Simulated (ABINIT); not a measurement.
# Which axis? Three views of Mg

Magnesium (Mg), hexagonal, space group P6₃/mmc (No. 194), a = 3.152 Å and c = 5.044 Å. This is the relaxed structure, by LDA in ABINIT.

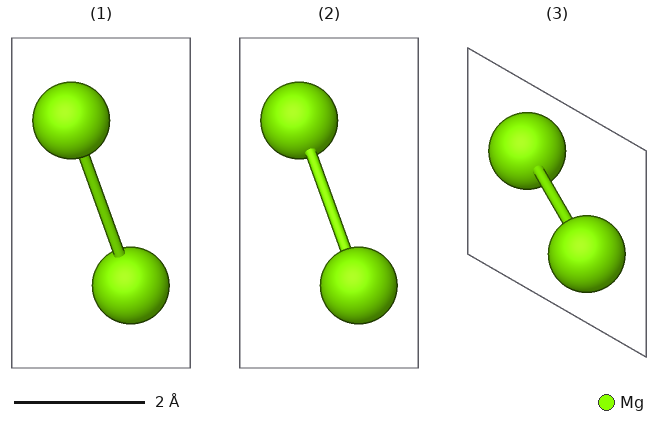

## Questions

1. Which panel looks down c?

## Answers

1. Panel (3). Down c the outline of a hexagonal cell is a rhombus with angles of 60° and 120°, 3.15 Å on a side. The other two show rectangles of 2.73 by 5.04 Å, since a and b make an angle of 120° and so one of them is seen foreshortened.

The run (ABINIT, relax cell and atoms, LDA, Mg, 2 atoms, k-mesh 9×9×6, cutoff 544.2 eV) took 89 s on 8 MPI ranks of AMD EPYC (Zen 3), shared host.
